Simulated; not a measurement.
# The band structure of CdSe

Cadmoselite (CdSe), hexagonal, space group P6₃mc (No. 186); a = 4.300 Å and c = 7.020 Å. These bands were computed with LDA (a plane-wave cutoff of 420 eV and 9 × 9 × 6 k-points). Dots are the computed points. Zero is the top of the valence band.

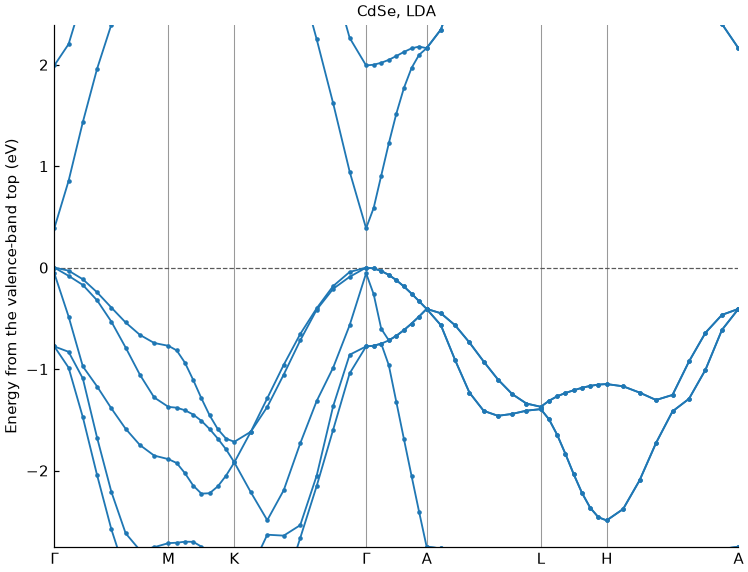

Both band edges lie at Γ on this path. The gap is 0.39 eV and direct on this path, to within 0.01 eV. Gaps from LDA tend to fall short of measured ones, often by a third or more. The run leaves out spin–orbit coupling, which splits some of these bands by up to a few tenths of an eV.

What the underlying runs cost (LDA, CdSe, 4 atoms, k-mesh 9×9×6, cutoff 420 eV), all on 4 threads of Arm Neoverse V2, shared host:

| run | dense mesh | wall time |
| --- | --- | --- |
| SCF | – | 6.5 s |
| SCF, dense-mesh levels and bands, from a saved state | 18×18×8 | 24 s |
